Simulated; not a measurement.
**Run report: AlAs, single-point calculation**

- system: AlAs (F-43m, 12 atoms in the cell)
- method: DFT PBE, scalar-relativistic, plane waves, PAW, no spin polarisation

The structure derives from a Materials Project entry. It belongs to a series of runs on one base structure; here: band edges sought over the zone.

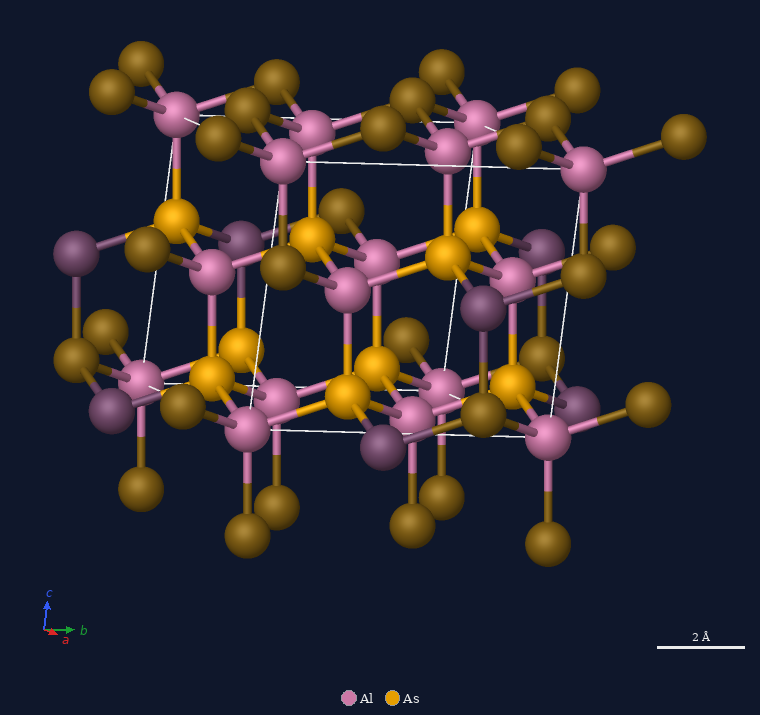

Figure 1. The structure (ball-and-stick view of the cell of the calculation, seen slightly off an axis; neighbours outside the cell are drawn fainter).

The input
```yaml
crystal:
  lattice:
    - [-2.8639561595, -2.8639561595, 5.727912319]
    - [2.8639561595, -5.727912319, 2.8639561595]
    - [2.8639561595, 2.8639561595, 5.727912319]
  atoms:
    - { symbol: Al, position: [0.3333333333, 0.3333333333, 0.0] }
    - { symbol: Al, position: [0.6666666667, 0.6666666667, 0.0] }
    - { symbol: Al, position: [0.0, 1.0, 0.0] }
    - { symbol: Al, position: [0.5, 1.0, 0.5] }
    - { symbol: Al, position: [0.8333333333, 0.3333333333, 0.5] }
    - { symbol: Al, position: [0.1666666667, 0.6666666667, 0.5] }
    - { symbol: As, position: [0.625, 0.0, 0.125] }
    - { symbol: As, position: [0.9583333333, 0.3333333333, 0.125] }
    - { symbol: As, position: [0.2916666667, 0.6666666667, 0.125] }
    - { symbol: As, position: [0.7916666667, 0.6666666667, 0.625] }
    - { symbol: As, position: [0.125, 0.0, 0.625] }
    - { symbol: As, position: [0.4583333333, 0.3333333333, 0.625] }
basis:
  ecutwfc: 420
kpoints:
  mp_grid: { grid: [6, 6, 6] }
  band_path: { path: [VBM, CBM], npoints: 2 }
hamiltonian:
  xc: pbe
scf:
  occupations: { method: gaussian, width: 0.02 }
output:
  forces: true
  stress: true
  eigenvalues: true
checkpoint:
  read: start.run
  write: ck
  compress: false
  write_wavefunctions: false
  write_every: 100000
```

Run as:
```bash
dft run input.yaml --threads 2 --pin off --max-ram 5120MiB --backend cpu --events-out ev --progress --plain --runs-dir out
```

Output
```
Engine: dft, x86_64-unknown-linux-gnu
Pseudopotentials: kind: paw
Pseudopotential: Al, paw, valence charge 3, recommended cutoff 420 eV (normal), Al.paw
Pseudopotential: As, paw, valence charge 15, recommended cutoff 420 eV (normal), As.paw
Functional definition: PBE
  parameter kappa = 0.804
  parameter beta = 0.06672455060314922
  exchange = pbe_x(kappa = kappa, mu = beta*pi^2/3)
  correlation = pbe_c(beta = beta)
Crystal: 12 atoms, lattice volume = 281.890 Å³
Basis set: ecut = 420 eV, 5527 PW (Γ), exchange–correlation on 96×96×96 points (8 copies of the dense FFT grid, shifted against one another)
Bands: 66, of which v1, the nominal top of the filled ones, is band 54 counted from 1 (53 counted from 0)
Symmetry: 12 space group operations
Space group: F-43m (ITA 216), of the structure as read, at distance tolerance 6.6e-5 Å
k-points: 68 of 216 (time reversal used)
Non-local potential: Al, projectors of the file, l = 0: 2, l = 1: 2, l = 2: 1
Non-local potential: As, projectors of the file, l = 0: 2, l = 1: 2, l = 2: 3, l = 3: 1
PAW form: soft (Blöchl's): semilocal exchange-correlation on the pseudo side does not see the compensation charge
PAW one-centre angular grid: Al, 110 points (default); XC on 64 Gauss nodes
PAW one-centre angular grid: As, 590 points (default); XC on 64 Gauss nodes
Initial density: read from a saved state, or passed on in memory by an earlier SCF of this step, an earlier step, the calling program or the single point that the run made first
Initial wavefunctions: pseudopotential atomic-orbital guess
Functional: x = pbe(κ = 0.804, μ = 0.2195149727645171), c = pbe(β = 0.06672455060314922)
iter 1 solved again at ethr=3.85e-8 eV; its pass at ethr=3.10e-3 eV (dr2=4.16e-5 eV) is discarded
SCF iter   1: F=—  HF=-32367.696323 eV  |F-HF|=—  |Δ(HF+E_count)|=         —  Δρ=2.95e-7  dr2=1.67e-10  ethr=3.85e-8  ⟨swp⟩=3.1  Hψ=28540  notcnv=0
eigensolver tolerance schedule: the retry pair's looser diagonalisation over-reported the residual by 249574.75 of it (diagonalisation noise at an unbounded share of the residual, at the tolerance the schedule requests for it); recorded, not acted on — ethr = c·dr2/N_el stays at c = 1.0e-1
preconditioner: auto → Resta (q_TF=auto, 2.325 Å⁻¹)  ε∞=4.4  [insulator: Δε(μ)=1.504 eV  Ē_g=8.259 eV  σ=0.020 eV  W_gap=1.00  n_scr=62 (ndim 8)  ℏωp=15.3 eV  f_vac=0.007  D(μ)=0.00/eV (n_scr^D=0)  ε∞_Penn≈4.4]
SCF iter   2: F=-32367.696324 eV  HF=-32367.696324 eV  |F-HF|=2.18e-11  |Δ(HF+E_count)|=   5.76e-8  Δρ=1.71e-7  dr2=6.82e-11  ethr=1.00e-12  ⟨swp⟩=7.2  Hψ=15788  notcnv=0
SCF 1 converged in 2 iterations: F = -32367.696324 eV  dr2 = 6.82e-11
  greatest PAW one-centre occupation: 0.999 electrons in one spin orbital (limit 2), on the As atom at site 11 (counted from 0), in its partial waves of l = 2
NSCF: frozen V_eff on 68 k-points
NSCF: frozen V_eff on 68 k-points
NSCF: frozen V_eff on 68 k-points
NSCF: frozen V_eff on 68 k-points
NSCF: frozen V_eff on 68 k-points
NSCF: frozen V_eff on 68 k-points
NSCF: frozen V_eff on 19 k-points
NSCF: frozen V_eff on 20 k-points
NSCF: frozen V_eff on 27 k-points
NSCF: frozen V_eff on 25 k-points
NSCF: frozen V_eff on 17 k-points
NSCF: frozen V_eff on 3 k-points
NSCF: frozen V_eff on 9 k-points
NSCF: frozen V_eff on 7 k-points
NSCF: frozen V_eff on 4 k-points
NSCF: frozen V_eff on 3 k-points
NSCF: frozen V_eff on 9 k-points
NSCF: frozen V_eff on 7 k-points
NSCF: frozen V_eff on 4 k-points
NSCF: frozen V_eff on 3 k-points
NSCF: frozen V_eff on 9 k-points
NSCF: frozen V_eff on 7 k-points
NSCF: frozen V_eff on 4 k-points
NSCF: frozen V_eff on 3 k-points
NSCF: frozen V_eff on 3 k-points
SCF converged after 2 iterations
Free energy (F): -32367.696324 eV
Harris-Foulkes:  -32367.696324 eV  (|F-HF|=2.18e-11)
Internal energy: -32367.696324 eV  (E = F + TS)
E sigma→0 (E₀):  -32367.696324 eV
Fermi energy:    6.737366 eV
--- Per-component energies (eV) ---
  E_band       = -1635.313455
  E_kinetic    = 754.688124
  E_local      = -12844.746314  (includes V_loc(G=0)·N_el)
  E_nonlocal   = -3960.253756
  E_hartree    = 6848.343069
  E_xc         = -711.852640
  E_vxc        = -647.033197  (∫ρ·V_xc dr)
  E_paw        = -13818.239346  (= ΣΔE_a)
  E_vpaw       = 1365.345475  (= ΣTr[D̂ρ^β])
  E_aug_tail   = 0.000040  (compensation charges beyond the density's cutoff)
  E_ewald      = -8635.635501
  E_smearing   = -0.000000  (= −TS)
  E_closure    = -0.000000  (closes the sum)
  Σ components = -32367.696324   (vs F -32367.696324, Δ=0.00e0)
--- Forces (eV/Å), atoms counted from 1 ---
  atom   1  Al    -0.00001341    -0.00001341    -0.00005016
  atom   2  Al    -0.00001341    -0.00001341    -0.00005016
  atom   3  Al    -0.00001341    -0.00001341    -0.00005016
  atom   4  Al    -0.00001341    -0.00001341    -0.00005016
  atom   5  Al    -0.00001341    -0.00001341    -0.00005016
  atom   6  Al    -0.00001341    -0.00001341    -0.00005016
  atom   7  As     0.00001243     0.00001243     0.00004934
  atom   8  As     0.00001243     0.00001243     0.00004934
  atom   9  As     0.00001243     0.00001243     0.00004934
  atom  10  As     0.00001243     0.00001243     0.00004934
  atom  11  As     0.00001243     0.00001243     0.00004934
  atom  12  As     0.00001243     0.00001243     0.00004934
  max |Σ_I F_I| component: 5.87e-6 eV/Å
--- Stress (GPa, compression-positive) ---
        0.021326      -0.000034      -0.000092
       -0.000034       0.021326      -0.000092
       -0.000092      -0.000092       0.021158
  P = ⅓ Tr σ = 0.0213 GPa (0.213 kbar)
--- Band table (eV; the first three rows and the last of 68) ---
  k-point 0: bands = ["-28.3868", "-28.3868", "-28.3868", "-28.3867", "-28.3867", "-28.3866", "-28.3865", "-28.3865", "-28.3862", "-28.3862", "-28.3861", "-28.3861", "-28.3859", "-28.3859", "-28.3856", "-28.3856", "-28.3855", "-28.3855", "-28.3775", "-28.3775", "-28.3775", "-28.3775", "-28.3775", "-28.3775", "-28.3773", "-28.3773", "-28.3771", "-28.3771", "-28.3771", "-28.3771", "-5.6844", "-4.3489", "-3.9627", "-3.9627", "-3.9624", "-3.9624", "0.5798", "0.9829", "0.9829", "1.0424", "1.0424", "2.6161", "2.6161", "2.9410", "2.9410", "4.0475", "4.0475", "4.5103", "4.5103", "5.1886", "5.1886", "5.9852", "5.9852", "5.9852", "7.7625", "8.0034", "8.5869", "8.5869", "9.8857", "9.8857", "10.2279", "10.2279", "10.2279", "10.4971", "10.4971", "10.6503"]
  k-point 1: bands = ["-28.3868", "-28.3868", "-28.3868", "-28.3866", "-28.3866", "-28.3866", "-28.3866", "-28.3866", "-28.3861", "-28.3861", "-28.3860", "-28.3860", "-28.3860", "-28.3860", "-28.3855", "-28.3855", "-28.3855", "-28.3855", "-28.3775", "-28.3775", "-28.3775", "-28.3775", "-28.3774", "-28.3774", "-28.3773", "-28.3773", "-28.3771", "-28.3771", "-28.3771", "-28.3771", "-5.6191", "-4.4791", "-3.9626", "-3.9626", "-3.9626", "-3.9626", "0.8580", "1.0114", "1.0114", "1.0114", "1.0114", "2.7606", "2.7606", "2.7606", "2.7606", "4.2927", "4.2927", "4.2927", "4.2927", "5.1957", "5.2288", "5.2288", "5.9120", "5.9120", "8.0604", "8.3178", "9.0356", "9.0356", "9.0356", "9.0356", "10.3275", "10.3604", "10.3604", "10.7014", "10.7014", "11.5958"]
  k-point 2: bands = ["-28.3868", "-28.3867", "-28.3867", "-28.3866", "-28.3866", "-28.3866", "-28.3865", "-28.3865", "-28.3862", "-28.3862", "-28.3862", "-28.3862", "-28.3858", "-28.3858", "-28.3856", "-28.3856", "-28.3855", "-28.3855", "-28.3775", "-28.3775", "-28.3775", "-28.3775", "-28.3774", "-28.3774", "-28.3773", "-28.3773", "-28.3771", "-28.3771", "-28.3771", "-28.3771", "-5.4291", "-4.7882", "-3.9627", "-3.9627", "-3.9624", "-3.9624", "0.9829", "0.9829", "1.0424", "1.0424", "1.6059", "2.6161", "2.6161", "2.9410", "2.9410", "3.9125", "4.0475", "4.0475", "4.5103", "4.5103", "5.3455", "5.3455", "5.7326", "5.7326", "8.2239", "8.5869", "8.5869", "8.6294", "9.8857", "9.8857", "10.4971", "10.4971", "10.6507", "10.6507", "10.8125", "10.8125"]
  k-point 67: bands = ["-28.3871", "-28.3870", "-28.3867", "-28.3867", "-28.3867", "-28.3867", "-28.3863", "-28.3862", "-28.3862", "-28.3862", "-28.3861", "-28.3860", "-28.3859", "-28.3858", "-28.3857", "-28.3856", "-28.3854", "-28.3854", "-28.3777", "-28.3777", "-28.3776", "-28.3775", "-28.3775", "-28.3775", "-28.3773", "-28.3772", "-28.3772", "-28.3770", "-28.3770", "-28.3769", "-4.9547", "-4.7938", "-4.4980", "-4.3715", "-3.8752", "-3.8589", "0.9090", "0.9856", "1.3054", "1.5152", "2.0340", "2.2789", "2.7517", "2.8748", "3.7773", "3.9498", "4.0741", "4.2249", "4.2654", "4.3863", "4.8394", "4.9175", "5.3571", "5.4272", "8.3599", "8.6935", "8.9483", "9.0732", "9.0831", "9.3709", "10.0784", "10.4321", "10.4526", "10.4761", "10.5040", "11.2564"]
```

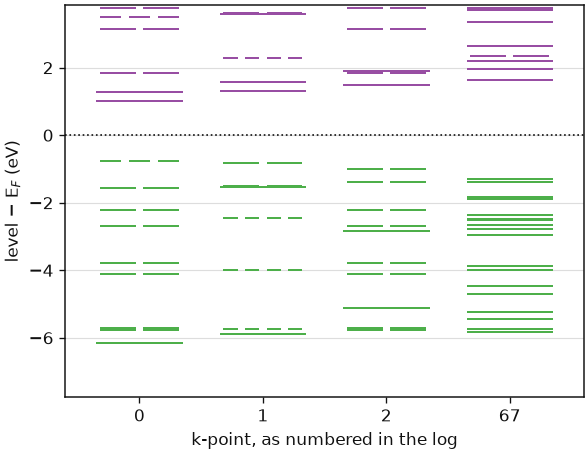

Figure 2. Kohn–Sham levels near the Fermi level (dotted) at the few k-points that the log prints; levels within 0.02 eV of each other stand side by side. Among these points the highest filled and lowest empty levels are 1.78 eV apart; the gap on the full mesh, 1.50 eV, has an edge at a point that isn't printed.

Key numbers

- outcome: converged
- space group (tolerance 0.01 Å): F-43m (216)
- electrons treated: 108
- free energy: −32367.6963 eV
- Fermi energy: 6.737 eV
- gap on the k-point mesh: 1.50 eV
- gap on the band path: 1.50 eV
- pressure: 0.02 GPa
- largest force (length of the vector): under 0.001 eV/Å
- hardware: 2 threads of Intel Xeon (Granite Rapids), 32 GiB of memory available, shared host
- wall time: 1.9 min (CPU time 3.8 min)
- peak memory: 1.1 GiB
